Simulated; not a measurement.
# CrAgO2: single-point calculation

CrAgO2 (R-3m, 4 atoms in the cell), computed with DFT r2SCAN, scalar-relativistic, plane waves, PAW, spin-polarised.

The structure derives from an entry of the Crystallography Open Database. It belongs to a series of runs on one base structure; here: the database's cell and atoms.

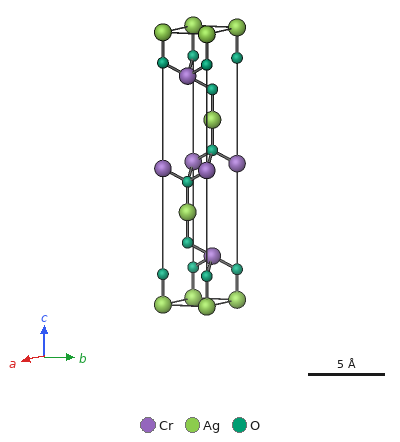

Figure 1. The structure as given in the input (ball-and-stick view of the cell 3 times as large as that of the calculation, set on its symmetry axes, seen at an oblique angle). Near neighbours in the crystal (not all of them lie inside the picture): Cr has 6 O at 2.00 Å; Ag has 2 O at 2.07 Å; O has 1 Ag at 2.07 Å and 3 Cr at 2.00 Å.

Input file:
```yaml
crystal:
  lattice:
    - [1.4925, 0.8616952768, 6.17]
    - [-1.4925, 0.8616952768, 6.17]
    - [0.0, -1.7233905535, 6.17]
  atoms:
    - { symbol: Cr, position: [0.5, 0.5, 0.5], spin: 2.69 }
    - { symbol: Ag, position: [0.0, 0.0, 0.0] }
    - { symbol: O, position: [0.1119, 0.1119, 0.1119] }
    - { symbol: O, position: [0.8881, 0.8881, 0.8881] }
basis:
  ecutwfc: 500
kpoints:
  mp_grid: { grid: [12, 12, 12] }
hamiltonian:
  xc: r2scan
scf:
  occupations: { method: gaussian, width: 0.02 }
output:
  forces: true
  stress: true
  eigenvalues: true
  populations: true
magnetization:
  spin_polarized: true
```

Launched with:
```bash
dft run input.yaml --threads 1 --pin off --max-ram 2560MiB --backend cpu --events-out ev --progress --plain --runs-dir out
```

Log:
```
basis.fft_grid_basis auto: the FFT boxes are laid along the combinations [[1, 0, -1], [0, 1, -1], [0, 0, 1]] of the cell's own vectors, 2.985, 2.985 and 6.406 Å long. The dense box has 24×24×48 points. Along the cell's own vectors, as sized, it would have 48×48×48, 4.00 times as many. Of the 12 symmetry operations that the crystal satisfies within crystal.symmetry.tolerance (time reversal apart; of a slab, those that keep its plane) the dense box along the cell's own vectors carries 12, and the one as laid loses 8 of those. basis.fft_grid_basis: typed keeps the cell's own vectors: state it where this run's energies or levels are differenced outside the engine with another run's, or held beside a run that keeps those vectors.
Engine: dft, x86_64-unknown-linux-gnu
Pseudopotentials: kind: paw
Pseudopotential: Cr, paw, valence charge 14, recommended cutoff 500 eV (meta_gga), Cr.paw
Pseudopotential: Ag, paw, valence charge 19, recommended cutoff 500 eV (meta_gga), Ag.paw
Pseudopotential: O, paw, valence charge 6, recommended cutoff 500 eV (meta_gga), O.paw
Functional definition: r2SCAN
  parameter k0 = 0.174
  parameter k1 = 0.065
  parameter a1 = 4.9479
  exchange = r2scan_x(k0 = k0, k1 = k1, a1 = a1)
  correlation = r2scan_c
Crystal: 4 atoms, lattice volume = 47.611 Å³
Basis set: ecut = 500 eV, 1205 PW (Γ), FFT grids on a1−a3, a2−a3, a3, exchange–correlation on 96×96×192 points (64 copies of the dense FFT grid, shifted against one another)
Bands: 29, of which v1, the nominal top of the filled ones, is band 23 counted from 1 (22 counted from 0)
Symmetry: 12 space group operations
Space group: R-3m (ITA 166), of the structure as read, at distance tolerance 3.6e-5 Å
Magnetic group: BNS 166.97 (UNI 1327), of the structure as read, at distance tolerance 3.6e-5 Å
k-points: 189 of 1728
Non-local potential: Cr, projectors of the file, l = 0: 3, l = 1: 2, l = 2: 3, l = 3: 1
Non-local potential: Ag, projectors of the file, l = 0: 3, l = 1: 2, l = 2: 2, l = 3: 1
Non-local potential: O, projectors of the file, l = 0: 2, l = 1: 2, l = 2: 1
PAW form: soft (Blöchl's): semilocal exchange-correlation on the pseudo side does not see the compensation charge
PAW frozen core: Cr, regenerated for the run's functional (the file was generated under x = pbe(κ = 0.804, μ = 0.2195149727645171), c = pbe(β = 0.06672455060314922))
PAW frozen core: Ag, regenerated for the run's functional (the file was generated under x = pbe(κ = 0.804, μ = 0.2195149727645171), c = pbe(β = 0.06672455060314922))
PAW frozen core: O, regenerated for the run's functional (the file was generated under x = pbe(κ = 0.804, μ = 0.2195149727645171), c = pbe(β = 0.06672455060314922))
PAW one-centre angular grid: Cr, 590 points (default); XC on 160 Gauss nodes
PAW one-centre angular grid: Ag, 590 points (default); XC on 160 Gauss nodes
PAW one-centre angular grid: O, 302 points (default); XC on 160 Gauss nodes
Initial density: superposition of atomic densities (chi_scale 0.1, normalization cell, long waves kept (reshape's long-wave potential 0.55 eV rms))
Starting moments: Σ|m| = 2.69 μB on 1 of 4 sites
Initial wavefunctions: pseudopotential atomic-orbital guess
Functional: x = r2scan, c = r2scan; τ floored in thin density (d = 2e-4 eV/Å³)
SCF iter   1: F=—  HF=-12124.713250 eV  |F-HF|=—  |Δ(HF+E_count)|=         —  Δρ=5.03e-2 (↑4.19e-2 ↓5.03e-2)  dr2=2.61e0  dr2_τ=4.97e-2  dr2_m=4.33e-1  M=2.925 μB ∫|m|=2.991 μB  β_m=1.00  ethr=3.10e-3  ⟨swp⟩=5.1  Hψ=38627  notcnv=0
Mixer restart at iter 1: flushing history
preconditioner: auto → Kerker (q_TF=auto, 2.703 Å⁻¹)  [metal: Δε(μ)=0.009 eV  Ē_g=11.527 eV  σ=0.020 eV  W_gap=0.23  n_scr=16 (ndim 8)  ℏωp=29.0 eV  f_vac=0.000  D(μ)=1.43/eV (n_scr^D=4)]
spin=Collinear: Kerker preconditioning applied to the charge; magnetization (m = ρ↑ − ρ↓) channel mixes plain (no charge-response kernel on spin).
SCF iter   2: F=—  HF=-12125.079424 eV  |F-HF|=—  |Δ(HF+E_count)|=   3.66e-1  Δρ=2.46e-2 (↑2.32e-2 ↓2.46e-2)  dr2=1.15e0  dr2_τ=1.07e-2  dr2_m=2.47e-2  M=3.000 μB ∫|m|=3.029 μB  β_m=1.00  ethr=3.10e-3  ⟨swp⟩=2.0  Hψ=24126  notcnv=0  defer=444  κ⁻¹=1.0e0(r=1)
preconditioner: auto → none  [insulator: Δε(μ)=0.194 eV  Ē_g=11.550 eV  σ=0.020 eV  W_gap=1.00  n_scr=16 (ndim 8)  ℏωp=29.0 eV  f_vac=0.000  D(μ)=0.00/eV (n_scr^D=0)  ε∞_Penn≈7.3]
SCF iter   3: F=—  HF=-12125.133869 eV  |F-HF|=—  |Δ(HF+E_count)|=   5.44e-2  Δρ=1.22e-2 (↑1.12e-2 ↓1.22e-2)  dr2=1.09e-1  dr2_τ=5.18e-3  dr2_m=3.26e-3  M=3.000 μB ∫|m|=3.032 μB  β_m=1.00  ethr=2.55e-3  ⟨swp⟩=2.2  Hψ=16458  notcnv=0  defer=444  κ⁻¹=1.2e-1(r=2)
SCF iter   4: F=—  HF=-12125.238339 eV  |F-HF|=—  |Δ(HF+E_count)|=         —  Δρ=7.73e-3 (↑7.73e-3 ↓7.04e-3)  dr2=3.39e-2  dr2_τ=1.76e-3  dr2_m=2.55e-3  M=3.000 μB ∫|m|=3.048 μB  β_m=1.00  ethr=2.43e-4  ⟨swp⟩=2.0  Hψ=24083  notcnv=0  defer=487
Mixer restart at iter 4: flushing history
SCF iter   5: F=—  HF=-12125.252016 eV  |F-HF|=—  |Δ(HF+E_count)|=   1.37e-2  Δρ=4.94e-3 (↑4.94e-3 ↓4.80e-3)  dr2=1.54e-2  dr2_τ=8.34e-4  dr2_m=4.20e-5  M=3.000 μB ∫|m|=3.053 μB  β_m=1.00  ethr=7.54e-5  ⟨swp⟩=2.0  Hψ=12932  notcnv=0  defer=487  κ⁻¹=1.0e0(r=1)
SCF iter   6: F=—  HF=-12125.271190 eV  |F-HF|=—  |Δ(HF+E_count)|=   1.92e-2  Δρ=2.02e-3 (↑2.02e-3 ↓1.95e-3)  dr2=1.99e-3  dr2_τ=1.41e-4  dr2_m=2.62e-5  M=3.000 μB ∫|m|=3.055 μB  β_m=1.00  ethr=3.41e-5  ⟨swp⟩=2.0  Hψ=21059  notcnv=0  defer=487  κ⁻¹=1.4e-1(r=2)
SCF iter   7: F=—  HF=-12125.275214 eV  |F-HF|=—  |Δ(HF+E_count)|=   4.02e-3  Δρ=6.30e-4 (↑5.52e-4 ↓6.30e-4)  dr2=1.60e-4  dr2_τ=1.32e-5  dr2_m=1.06e-5  M=3.000 μB ∫|m|=3.053 μB  β_m=1.00  ethr=4.41e-6  ⟨swp⟩=2.0  Hψ=21028  notcnv=0  defer=487  κ⁻¹=1.1e-2(r=3)
SCF iter   8: F=—  HF=-12125.275454 eV  |F-HF|=—  |Δ(HF+E_count)|=   2.40e-4  Δρ=1.81e-4 (↑1.63e-4 ↓1.81e-4)  dr2=1.37e-5  dr2_τ=1.47e-6  dr2_m=7.33e-7  M=3.000 μB ∫|m|=3.051 μB  β_m=1.00  ethr=3.57e-7  ⟨swp⟩=2.0  Hψ=17021  notcnv=0  defer=487  κ⁻¹=7.4e-4(r=4)
SCF iter   9: F=—  HF=-12125.275475 eV  |F-HF|=—  |Δ(HF+E_count)|=   2.07e-5  Δρ=6.39e-5 (↑6.34e-5 ↓6.39e-5)  dr2=1.92e-6  dr2_τ=2.53e-7  dr2_m=7.25e-8  M=3.000 μB ∫|m|=3.051 μB  β_m=1.00  ethr=3.05e-8  ⟨swp⟩=2.3  Hψ=17874  notcnv=0  defer=487  κ⁻¹=2.6e-4(r=5)
SCF iter  10: F=—  HF=-12125.275476 eV  |F-HF|=—  |Δ(HF+E_count)|=   1.56e-6  Δρ=3.24e-5 (↑3.24e-5 ↓3.01e-5)  dr2=4.80e-7  dr2_τ=5.54e-8  dr2_m=8.03e-9  M=3.000 μB ∫|m|=3.051 μB  β_m=1.00  ethr=4.27e-9  ⟨swp⟩=2.5  Hψ=17715  notcnv=0  defer=487  κ⁻¹=3.7e-5(r=6)
SCF iter  11: F=—  HF=-12125.275477 eV  |F-HF|=—  |Δ(HF+E_count)|=   7.31e-7  Δρ=1.60e-5 (↑1.60e-5 ↓1.27e-5)  dr2=1.19e-7  dr2_τ=8.87e-9  dr2_m=6.31e-9  M=3.000 μB ∫|m|=3.051 μB  β_m=1.00  ethr=1.07e-9  ⟨swp⟩=2.0  Hψ=18004  notcnv=0  defer=487  κ⁻¹=3.8e-6(r=7)
SCF iter  12: F=—  HF=-12125.275477 eV  |F-HF|=—  |Δ(HF+E_count)|=   2.27e-7  Δρ=4.17e-6 (↑3.54e-6 ↓4.17e-6)  dr2=1.30e-8  dr2_τ=5.31e-10  dr2_m=2.85e-10  M=3.000 μB ∫|m|=3.051 μB  β_m=1.00  ethr=2.64e-10  ⟨swp⟩=2.0  Hψ=18330  notcnv=0  defer=487  κ⁻¹=6.5e-7(r=8)
SCF iter  13: F=-12125.275477 eV  HF=-12125.275477 eV  |F-HF|=3.54e-9  |Δ(HF+E_count)|=   4.35e-8  Δρ=2.48e-6 (↑2.23e-6 ↓2.48e-6)  dr2=1.21e-8  dr2_τ=1.12e-10  dr2_m=1.03e-10  M=3.000 μB ∫|m|=3.051 μB  ethr=2.89e-11  ⟨swp⟩=6.8  Hψ=38680  notcnv=0
SCF 1 converged in 13 iterations: F = -12125.275477 eV  dr2 = 1.21e-8
  greatest PAW one-centre occupation: 1.001 electrons in one spin orbital (limit 2), on the Ag atom at site 1 (counted from 0), in its partial waves of l = 1
```

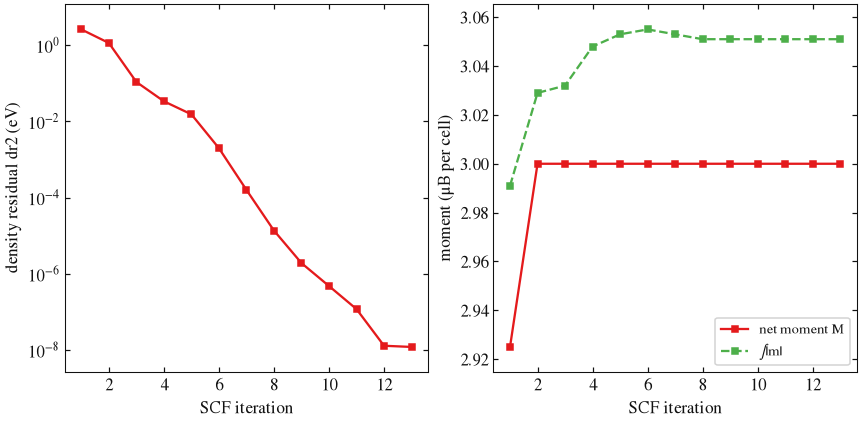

Figure 2. Convergence of the self-consistent field: density residual dr2 and magnetic moment against the SCF iteration. The residual falls at every step. The net moment stays at 3.0 μB per cell.

```
this state was not tested for a lower state beside it, because the mixer in use, unlike msr1, does not test its closes by its own steps (another_mixer; see scf.mixing.algorithm and scf.lower_state_search)
SCF converged after 13 iterations
Magnetization: 3.0000 μB (24.0000 up, 21.0000 down)
Absolute magnetization: 3.0521 μB (∫|ρ↑−ρ↓|, with the PAW one-centre terms)
Spin contamination: 0.0163 ħ² per cell (⟨S²⟩ above its minimum at these occupations)
Per-site moments (μB) at R_I (Å): [(2.4526950913839185, 0.8247654129979781), (0.006910404347976301, 0.8543984625000001), (0.011431438943184134, 0.8247654129979783), (0.011431438943183643, 0.8247654129979781)]
Free energy (F): -12125.275477 eV
Harris-Foulkes:  -12125.275477 eV  (|F-HF|=3.54e-9)
Internal energy: -12125.275477 eV  (E = F + TS)
E sigma→0 (E₀):  -12125.275477 eV
Fermi energy:    13.077907 eV
--- Per-component energies (eV) ---
  E_band       = -554.915552
  E_kinetic    = 1220.681046
  E_local      = -4614.957644  (includes V_loc(G=0)·N_el)
  E_nonlocal   = 259.254727
  E_hartree    = 1977.927517
  E_xc         = -461.125939
  E_vxc        = -671.027038  (∫ρ·V_xc dr)
  E_paw        = -5446.944107  (= ΣΔE_a)
  E_vpaw       = -749.223749  (= ΣTr[D̂ρ^β])
  E_aug_tail   = 0.002279  (compensation charges beyond the density's cutoff)
  E_vtau       = 44.496799  (kinetic-family band-sum trace: ∫τ·v_τ [+ j·A + Jᵃ·Aᵃ] dr)
  E_ewald      = -5059.267837
  E_core_change = -0.845520  (= ΣΔE_core)
  E_smearing   = -0.000000  (= −TS)
  E_closure    = 0.000000  (closes the sum)
  Σ components = -12125.275477   (vs F -12125.275477, Δ=0.00e0)
--- Forces (eV/Å), atoms counted from 1 ---
  atom   1  Cr    -0.00000000     0.00000000     0.00000000
  atom   2  Ag     0.00000000    -0.00000000    -0.00000000
  atom   3  O      0.00000000     0.00000000     0.57327282
  atom   4  O      0.00000000    -0.00000000    -0.57327282
  max |Σ_I F_I| component: 0.00e0 eV/Å
--- Stress (GPa, compression-positive) ---
       -0.435295       0.000000       0.000000
        0.000000      -0.435295       0.000000
        0.000000       0.000000       1.675432
  P = ⅓ Tr σ = 0.2683 GPa (2.683 kbar)
--- Band table (eV; the first three rows and the last of 378) ---
  k-point 0 ↑: bands = ["-81.5432", "-63.1481", "-44.1943", "-44.1186", "-44.1186", "-33.3586", "-33.2699", "-33.2699", "-8.2774", "-6.8347", "4.5487", "6.9455", "6.9682", "6.9682", "8.1962", "8.1962", "8.8550", "9.2428", "9.2428", "10.0404", "10.0404", "11.1175", "11.1175", "11.3914", "14.4290", "16.0899", "16.0899", "18.8731", "21.3119"]
  k-point 1 ↑: bands = ["-81.5427", "-63.1469", "-44.1936", "-44.1244", "-44.1201", "-33.3564", "-33.2817", "-33.2725", "-8.2105", "-6.8422", "4.6347", "6.7647", "7.0154", "7.0768", "8.1509", "8.2788", "8.9723", "9.2301", "9.2427", "9.6357", "9.8172", "11.2575", "11.3151", "11.4261", "14.5399", "15.8787", "16.0595", "19.2140", "21.5230"]
  k-point 2 ↑: bands = ["-81.5414", "-63.1435", "-44.1919", "-44.1404", "-44.1242", "-33.3506", "-33.3137", "-33.2795", "-8.0234", "-6.8639", "4.8719", "6.3858", "7.1424", "7.3644", "8.0568", "8.5085", "8.6396", "9.0873", "9.1053", "9.5221", "9.5270", "11.3774", "11.5600", "11.6187", "14.7296", "15.5467", "15.9923", "19.9938", "22.0993"]
  k-point 188 ↓: bands = ["-81.5364", "-59.4880", "-44.1859", "-44.1138", "-44.1138", "-29.5866", "-29.5866", "-29.5810", "-8.0898", "-6.9448", "6.2731", "6.7153", "7.2848", "7.6971", "7.6971", "8.2129", "8.2129", "8.5167", "8.5167", "10.7454", "10.7454", "15.4351", "15.4351", "15.4976", "16.2487", "17.4128", "17.4128", "18.0510", "22.3615"]
--- Löwdin populations: 4 sites ---
  site symbol       q [e]    m [muB]
     0     Cr     12.6927     2.8467
     1     Ag     18.4410     0.0536
     2      O      6.8382     0.0231
     3      O      6.8382     0.0231
  spilling = 0.004220 (of n_electrons = 45.000000)
```

File populations.tsv:
```
# site	symbol	l	j	q_up	q_dn
# orbitals = lowdin
# n_electrons = 45.000000
# spilling = 0.004220
0	Cr	0_3S	-	0.995740	0.995686
0	Cr	0_4S	-	0.208449	0.176077
0	Cr	1_3P	-	2.995730	2.996044
0	Cr	2_3D	-	3.569765	0.755175
1	Ag	0_4S	-	0.996332	0.996232
1	Ag	0_5S	-	0.378097	0.326424
1	Ag	1_4P	-	2.997916	2.997850
1	Ag	2_4D	-	4.874981	4.873208
2	O	0_2S	-	0.886964	0.884193
2	O	1_2P	-	2.543675	2.523355
3	O	0_2S	-	0.886964	0.884193
3	O	1_2P	-	2.543675	2.523355
```

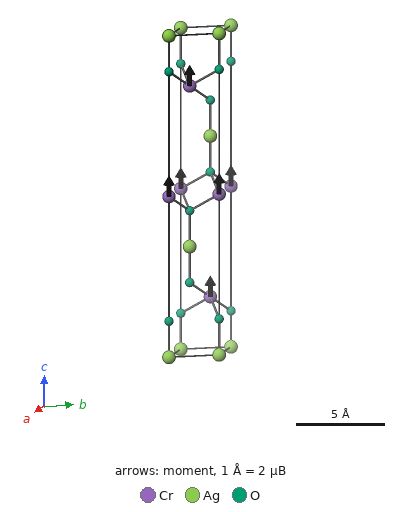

Figure 3. Magnetic moments of the sites as black arrows (ball-and-stick view of the cell 3 times as large as that of the calculation, set on its symmetry axes, seen slightly off an axis); small moments hardly show. The run is collinear, so the axis drawn is arbitrary. Site moments: Cr1 (2.45 μB). They are counted near the atoms and needn't add up to the moment of the cell. Atoms are counted from 1 in the order of the input.

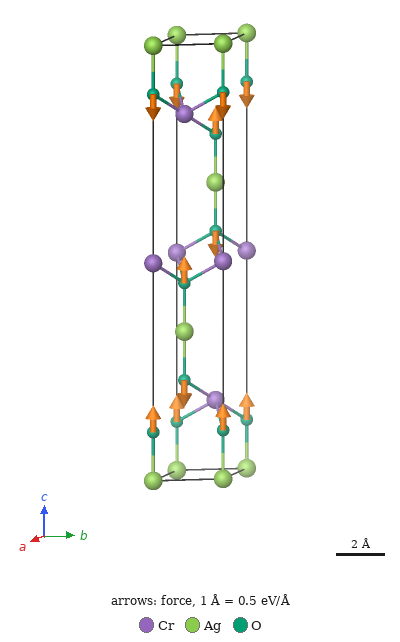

Figure 4. Forces on the atoms as orange arrows (ball-and-stick view of the cell 3 times as large as that of the calculation, set on its symmetry axes, seen slightly off an axis). The largest act on O3, O4 (0.57 eV/Å). Atoms are counted from 1 in the order of the input and aren't labelled in the picture. The geometry is not a stationary point of this energy.

Summary:

| quantity | value |
| --- | --- |
| outcome | converged |
| space group (tolerance 0.01 Å) | R-3m (166) |
| electrons treated | 45 |
| free energy | −12125.2755 eV |
| Fermi energy | 13.078 eV |
| gap on the k-point mesh | 1.44 eV |
| net moment of the cell | 3.00 μB |
| integrated absolute moment | 3.05 μB |
| pressure | 0.27 GPa |
| largest force (length of the vector) | 0.573 eV/Å |
| hardware | 1 thread of Intel Xeon @ 2.50GHz (Skylake/Cascade Lake), 192 GiB of memory available, shared host |
| wall time | 1.7 min |
| peak memory | 0.88 GiB |

The electronic state found may not be the lowest one. Warnings of the run: the state was not tested for a lower one. Semilocal DFT without U tends to delocalise the d electrons of such compounds and to underestimate the gap.
